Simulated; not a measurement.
# Sb_O (0) in a 80-atom cell of BaZrO3 (I4/mcm), part 2 of 3

One charge state (0) of a substitutional impurity in BaZrO3 (I4/mcm), run in a cell of 80 host atoms with 1 O taken out and 1 Sb put in.

Plane-wave PAW DFT, PBEsol; relaxation and single points of a defect supercell.

So far: The structure; Relaxing the atoms, PBEsol.

**2. Relaxing the atoms, PBEsol (continued)**

Level of this step: plane-wave PAW DFT, PBEsol; relaxation of all atoms of a defect supercell.

Relaxation path:

```
step  energy less that of the first step (eV)  largest force component (eV/Å)
   1                                   0.0000                         13.1658
   2                                  -4.6354                          3.6887
   3                                  -6.5058                          1.4120
   4                                  -7.5857                          1.3206
   5                                  -8.1979                          0.6553
   6                                  -8.4169                          0.5107
   7                                  -8.6101                          0.2796
   8                                  -8.6479                          0.1605
   9                                  -8.6559                          0.0452
  10                                  -8.6574                          0.0237
  11                                  -8.6578                          0.0108
```

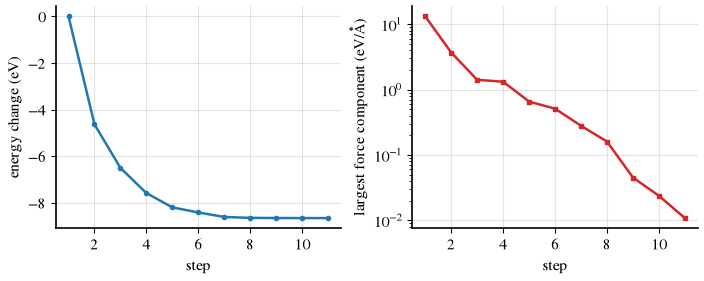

Energy and largest force along the relaxation.

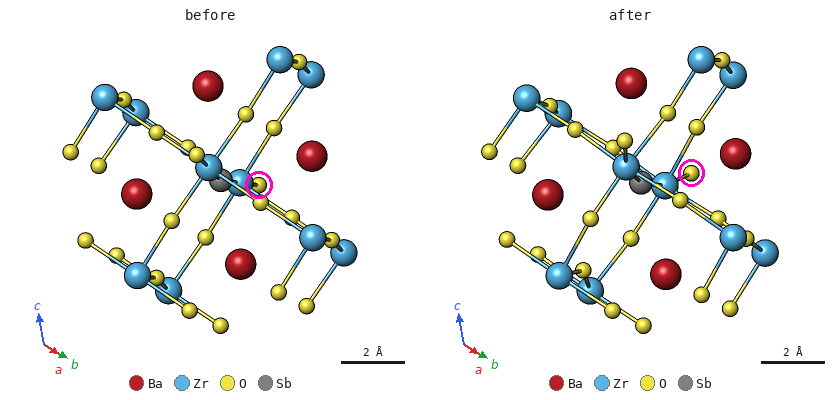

Before and after: the atoms that start within 5 Å of the centre. O38, which moves most, is ringed if it is among them.

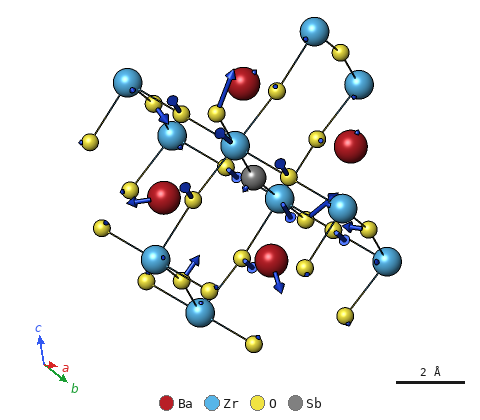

Displacements in the relaxation from the typed sites near the centre, exaggerated, the mean shift taken out; the longest in the cell stands for 0.55 Å.

The atoms that moved most (Å, from the sites as typed, ahead of the random displacement, the mean shift of all atoms taken out):

```csv
atom,dx,dy,dz,length
O38,0.529,0.156,0.000,0.552
O58,0.154,0.527,0.000,0.549
Zr73,0.318,-0.384,0.001,0.498
Zr54,-0.383,0.317,0.001,0.497
O15,0.327,-0.286,-0.001,0.434
O56,-0.286,0.327,-0.001,0.434
O76,0.326,-0.283,0.001,0.431
O55,-0.283,0.325,0.001,0.431
```

The largest force component ends at 0.0108 eV/Å, within the tolerance of 0.02 eV/Å. The energy fell by 8.66 eV, counted from the randomly displaced start.

Neighbours of Sb47 at the end:

```
atom  distance (Å)
Zr54         2.593
Zr73         2.593
 O80         3.075
 O59         3.076
 Ba1         3.079
Ba42         3.082
  O9         3.212
 O50         3.213
Ba52         3.218
Ba71         3.221
```

**3. Levels and charges at this geometry**

This run also reports how far each state near the gap is spread, and the spin density at the nuclei.

q0_M1.point/input.yaml reads:

```yaml
crystal:
  checkpoint: "../q0_M1.relax.run"
  host: checkpoint
basis:
  ecutwfc: 420
  xc_grid: 2
hamiltonian:
  xc: pbesol
kpoints:
  mp_grid: { grid: [1, 1, 1] }
magnetization:
  spin_polarized: true
  initial_magnetization: 1
  spin_locking: { lock_magnetization: hard }
scf:
  occupations: { method: fixed }
  max_iter: 100
output:
  forces: true
  eigenvalues: true
  charged_corrections:
    epsilon: [4.93, 4.93, 4.98]
    static_epsilon: [57.05, 57.05, 52.85]
    defect_position: [0.619684, 0.369684, 0.489367]
  eigenstates: { localisation: true }
  populations: true
  efg: {}
  band_densities: [{ bands: [v1, v1] }, { bands: [c1, c1] }]
  write_density: true
  write_potential: true
  volumetric_format: npy
checkpoint:
  read: "../q0_M1.relax.run"
  write: "../q0_M1.point.run"
  compress: false
  write_wavefunctions: false
  write_every: 100000
```

Launch:

```bash
> dft run input.yaml --threads 4 --pin off --max-ram 6594MiB --backend cpu --events-out ev --progress --plain --runs-dir out
```

Numbers of over 12 decimals in the logs are rounded to 6 here.

The log of the run:

```text
[...]
crystal.checkpoint: the structure is that of <dir>, a `relax` run, at its step 11: its result, under pbesol at a charge of 0 e; 80 atoms read, 0 with a starting moment; crystal.structure_sha256 for this input is
Zr, Sb, Ba: output.efg is read without spin–orbit coupling, which moves field gradients at and beside such atoms by some per cent and up to a factor of two; PAW files take it under magnetization.noncollinear and magnetization.spin_orbit
[...]
Crystal: 80 atoms, lattice volume = 1165.748 Å³
Basis set: ecut = 420 eV, 22805 PW (Γ), exchange–correlation on 160×160×160 points (8 copies of the dense FFT grid, shifted against one another)
Bands: 405, of which v1, the nominal top of the filled ones, is band 325 counted from 1 (324 counted from 0)
Symmetry: 1 space group operations
[...]
k-points: 1
[...]
Stability of the state it starts from, as read at its close in the collinear treatment: not read negative (Ritz values of 1 − χ₀K, real part plus size of imaginary part, from 1.1 to 1.4, by its mixing steps under no symmetry); [...]
Starting moments: Σ|m| = 1 μB on 80 of 80 sites; this step starts from the density that it was given
[...]
SCF iter   1: F=—  HF=-192765.138352 eV  |F-HF|=—  |Δ(HF+E_count)|=         —  Δρ=4.87e-7 (↑4.74e-7 ↓4.87e-7)  dr2=8.31e-9  dr2_m=8.88e-11  M=1.000 μB ∫|m|=1.099 μB  β_m=0.30  ethr=4.05e-12  ⟨swp⟩=4.0  Hψ=1980  notcnv=0
[...]
SCF iter   2: F=-192765.138352 eV  HF=-192765.138352 eV  |F-HF|=2.85e-9  |Δ(HF+E_count)|=   2.01e-9  Δρ=3.68e-7 (↑3.60e-7 ↓3.68e-7)  dr2=5.12e-9  dr2_m=5.00e-11  M=1.000 μB ∫|m|=1.099 μB  ethr=1.28e-12  ⟨swp⟩=6.0  Hψ=4063  notcnv=0
SCF 1 converged in 2 iterations: F = -192765.138352 eV  dr2 = 5.12e-9
[...]
SCF converged after 2 iterations
[...]
Magnetization: 1.0000 μB (325.0000 up, 324.0000 down)
Absolute magnetization: 1.1041 μB (∫|ρ↑−ρ↓|, with the PAW one-centre terms)
[...]
Per-site moments (μB) at R_I (Å): [(0.015324, 1.103700), (0.000229918, 1.105873), (-8.777512739888326e-5, 0.854236), [... 77 left out ...]
Free energy (F): -192765.138352 eV
[...]
Internal energy: -192765.138352 eV  (E = F + TS)
E sigma→0 (E₀):  -192765.138352 eV
Fermi energy:    11.984670 (↑ 11.832953, ↓ 11.984670) eV
[...]
--- Forces (eV/Å), atoms counted from 1 ---
  atom   1  Ba     0.00168284     0.00143790     0.00451315
  atom   2  Ba     0.00127945    -0.00004927    -0.00074144
  [... 6 atoms left out ...]
  atom   9  O     -0.00331790    -0.00882803     0.00004525
  [... 32 atoms left out ...]
  atom  42  Ba     0.00122241     0.00216547    -0.00569250
  [... 4 atoms left out ...]
  atom  47  Sb     0.00238337    -0.00269482     0.00209331
  [... 4 atoms left out ...]
  atom  52  Ba     0.00025155    -0.00037320    -0.00558117
  [... 1 atom left out ...]
  atom  54  Zr    -0.00767127     0.00349627     0.00227560
  [... 4 atoms left out ...]
  atom  59  O      0.00106840    -0.00022587     0.00033951
  [... 11 atoms left out ...]
  atom  71  Ba    -0.00091487    -0.00038216     0.00465974
  [... 1 atom left out ...]
  atom  73  Zr    -0.00017407     0.00937521    -0.00227178
  [... 6 atoms left out ...]
  atom  80  O     -0.00202795    -0.00085551     0.00077059
  max |Σ_I F_I| component: 9.57e-6 eV/Å
--- PAW observables at the nuclei: V_zz in 10²¹ V/m², potentials from the cell's mean, atoms counted from 1 ---
  atom   1  Ba V_zz =    -6.526337   η = 0.6473   by run symmetry: allowed
            electrostatic potential = -9628.082320 V   contact ρ = 2062637.600222 e/Å³   contact ρ_s (e/Å³): all electrons +0.750736, valence +0.719516
  [... 14 lines on atoms farther from the defect left out ...]
  atom   9  O  V_zz =    +1.178916   η = 0.8221   by run symmetry: allowed
[...]
atom  42  Ba V_zz =    -6.540975   η = 0.6505   by run symmetry: allowed
[...]
atom  47  Sb V_zz =   +66.547660   η = 0.1782   by run symmetry: allowed
[...]
atom  52  Ba V_zz =    +4.947768   η = 0.9061   by run symmetry: allowed
[...]
atom  54  Zr V_zz =    +7.598825   η = 0.7487   by run symmetry: allowed
[...]
atom  59  O  V_zz =    -0.443624   η = 0.1642   by run symmetry: allowed
[...]
atom  71  Ba V_zz =    +4.951748   η = 0.8897   by run symmetry: allowed
[...]
atom  73  Zr V_zz =    +7.682219   η = 0.7465   by run symmetry: allowed
[...]
atom  80  O  V_zz =    -0.435549   η = 0.1473   by run symmetry: allowed
[...]
--- Band table (eV) ---
[...]
--- Löwdin populations: 80 sites ---
  site symbol       q [e]    m [muB]
     0     Ba      8.1946     0.0112
     1     Ba      8.1881    -0.0000
  [... 6 atoms left out ...]
     8      O      6.8298     0.0343
  [... 32 atoms left out ...]
    41     Ba      8.1949     0.0111
  [... 4 atoms left out ...]
    46     Sb     15.6570     0.6885
  [... 4 atoms left out ...]
    51     Ba      8.1999     0.0099
  [... 1 atom left out ...]
    53     Zr     10.9948     0.0017
  [... 4 atoms left out ...]
    58      O      6.8415     0.0504
  [... 11 atoms left out ...]
    70     Ba      8.1999     0.0098
  [... 1 atom left out ...]
    72     Zr     10.9950     0.0015
  [... 6 atoms left out ...]
    79      O      6.8415     0.0505
  spilling = 0.009954 (of n_electrons = 649.000000)
--- Band densities, each state counted as filled ---
  window                                       electrons  max residual (eV)  cut levels
  bands: [v1, v1]                    1.000000 + 1.000000             1.0e-5           0
  bands: [c1, c1]                    1.000000 + 1.000000             2.4e-5           0
```

It took 28 s on 4 threads of Arm Neoverse V2, shared host; peak memory 2.7 GiB; 1.8 min of CPU time.

From eigenstates.tsv, first k-point; energies on the run's zero. The participation number counts the atoms that a state is spread over, of 80; bands count from 0.

| spin | band | energy (eV) | occupation | participation | largest share on | share |
| --- | --- | --- | --- | --- | --- | --- |
| down | 318 | 9.845 | 1.00 | 12.6 | O67 | 0.16 |
| down | 319 | 9.884 | 1.00 | 26.0 | O7 | 0.07 |
| down | 320 | 9.887 | 1.00 | 32.9 | O80 | 0.05 |
| down | 321 | 9.938 | 1.00 | 31.6 | O80 | 0.05 |
| down | 322 | 11.555 | 1.00 | 5.4 | Sb47 | 0.39 |
| down | 323 | 11.985 | 1.00 | 3.7 | Sb47 | 0.50 |
| down | 324 | 12.420 | 0.00 | 3.9 | Sb47 | 0.49 |
| down | 325 | 13.168 | 0.00 | 24.9 | Zr3 | 0.07 |
| down | 326 | 13.258 | 0.00 | 20.5 | Zr3 | 0.08 |
| down | 327 | 13.278 | 0.00 | 42.2 | Zr3 | 0.04 |
| down | 328 | 13.536 | 0.00 | 33.7 | Zr53 | 0.04 |
| up | 319 | 9.880 | 1.00 | 25.0 | O7 | 0.07 |
| up | 320 | 9.881 | 1.00 | 32.2 | O80 | 0.05 |
| up | 321 | 9.930 | 1.00 | 32.6 | O80 | 0.05 |
| up | 322 | 11.422 | 1.00 | 5.5 | Sb47 | 0.39 |
| up | 323 | 11.783 | 1.00 | 3.8 | Sb47 | 0.49 |
| up | 324 | 11.833 | 1.00 | 3.7 | Sb47 | 0.50 |
| up | 325 | 13.167 | 0.00 | 24.9 | Zr3 | 0.07 |
| up | 326 | 13.257 | 0.00 | 20.6 | Zr3 | 0.08 |
| up | 327 | 13.276 | 0.00 | 42.2 | Zr3 | 0.04 |
| up | 328 | 13.536 | 0.00 | 33.7 | Zr53 | 0.04 |
| up | 329 | 13.609 | 0.00 | 22.5 | Zr13 | 0.08 |

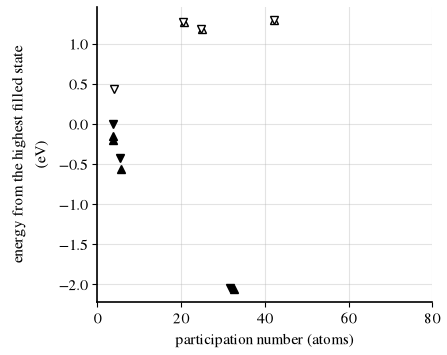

States next to the filling edge at the first k-point: energy against spread. Filled marks are occupied, open marks empty; triangles up and down are the spins.

Under PBEsol at the zone centre alone, the highest filled state is spin down, spread over 4 of 80 atoms, and the lowest empty one, 0.44 eV above it, is spin down, spread over 4 of 80 atoms.

Valence electrons by atom (Löwdin), nearest atoms first, with the excess over far atoms of the same element, which can also hold differences between inequivalent host sites (the log counts sites from 0):

```
atom  distance from the centre (Å)  electrons  excess
Sb47                          0.10     15.657       -
Zr54                          2.58     10.995   0.167
Zr73                          2.59     10.995   0.167
 O59                          3.00      6.841  -0.025
 O80                          3.00      6.842  -0.025
Ba42                          3.14      8.195   0.005
Ba71                          3.14      8.200   0.010
 Ba1                          3.15      8.195   0.005
```

The largest moments in the atoms' spheres: Sb47 0.24, O80 0.05, O59 0.05, O50 0.03, O9 0.03, O8 0.02 μB.

Isotropic hyperfine couplings from the contact spin densities (Fermi contact term with core polarisation, no dipolar part), the largest:

```csv
atom,isotope,distance from the centre (Å),contact spin density (e/Å³),A (MHz)
Sb47,121Sb,0.10,-0.550,-87.8
Ba1,137Ba,3.15,0.751,55.6
Ba42,137Ba,3.14,0.736,54.6
Ba52,137Ba,3.15,0.597,44.2
Ba71,137Ba,3.14,0.592,43.9
O80,17O,3.00,0.202,-18.1
O59,17O,3.00,0.201,-18.1
Zr54,91Zr,2.58,-0.131,8.1
Zr73,91Zr,2.59,-0.131,8.1
O9,17O,3.27,0.0798,-7.2
```

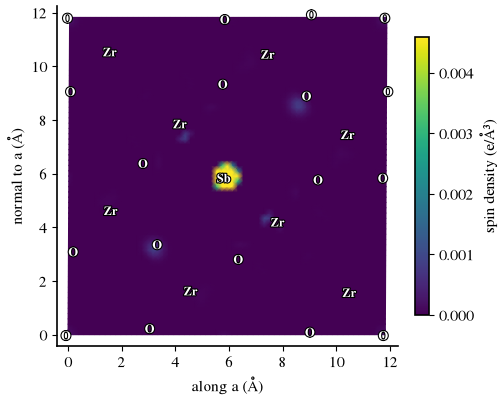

Spin density in the ab plane at fractional z = 0.476, through the centre, with atoms of O and Zr and Sb within 0.45 Å of it.

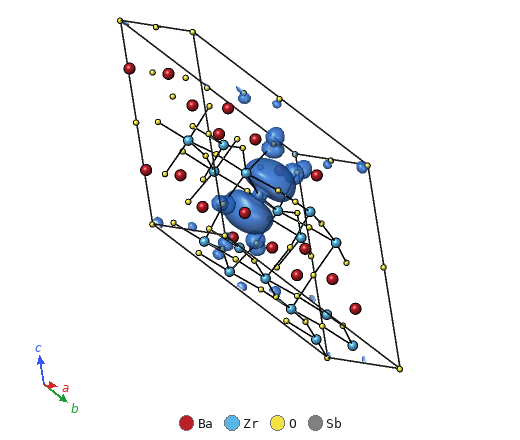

Surface of spin density = 0.012 e/Å³, which holds about 70 % of the integral of its size. Bonds to atoms that aren't drawn are left out.

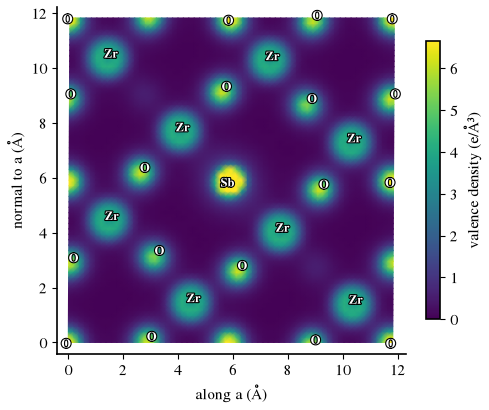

Valence density in the ab plane at fractional z = 0.476, through the centre, with atoms of O and Zr and Sb within 0.45 Å of it. It is the smooth field of the valence electrons, not physical close to the nuclei.

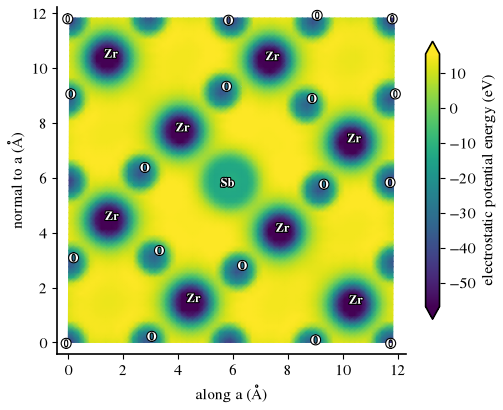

Electrostatic potential energy in the ab plane at fractional z = 0.476, through the centre, with atoms of O and Zr and Sb within 0.45 Å of it. With pseudopotentials it is smooth inside the atoms' cores, unlike the true potential.

(Continued in part 3 of 3.)

[Logs are printed without paths, hosts, clocks, repeated set-up lines and the standing remarks that a program may print on its own settings, such as how far it seeks lower states.]

[Hosts, paths, dates, database ids (printed as entryN), source tags and the programs' standing remarks are cut or masked in the printed files.]

[A defect's name tells the site on which it was built; relaxed atoms can leave that site.]

[For some hosts the program warned that the k-mesh of the response run may be too coarse for force constants and the static dielectric constant; such warnings are not shown here.]
